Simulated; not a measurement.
# MoS₂: electron bands

A single layer of MoS₂ with a hexagonal cell, 3.1 Å from its lowest to its highest nuclei, with a = 3.141 Å in the plane. These bands were calculated with the r²SCAN functional (a plane-wave cutoff of 500 eV and 10 × 10 × 1 k-points). Zero is the top of the valence band.

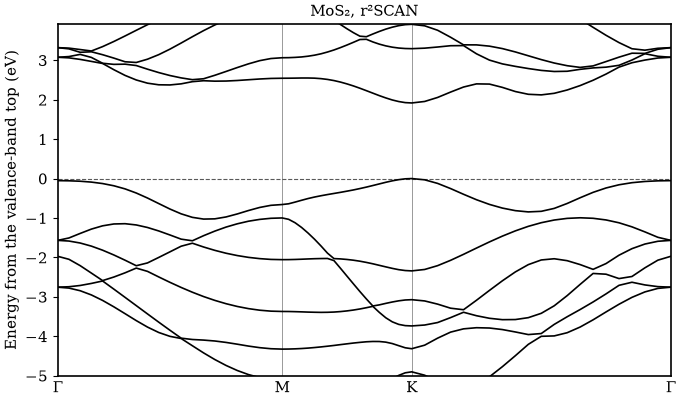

## Read from the plot

1. Where on the path does the valence band peak?
2. Where is the bottom of the conduction band?
3. Is the gap on this path direct, and how large is it?

## Answers

1. At K.
2. At K.
3. Direct, 1.92 eV.

Spin–orbit coupling isn't included.

Run time: 43 s on 4 threads of Arm Neoverse V2, shared host (SCF, optical response and bands, r2SCAN, MoS2, 3 atoms, k-mesh 10×10×1, cutoff 500 eV, dense mesh 21×21×1).
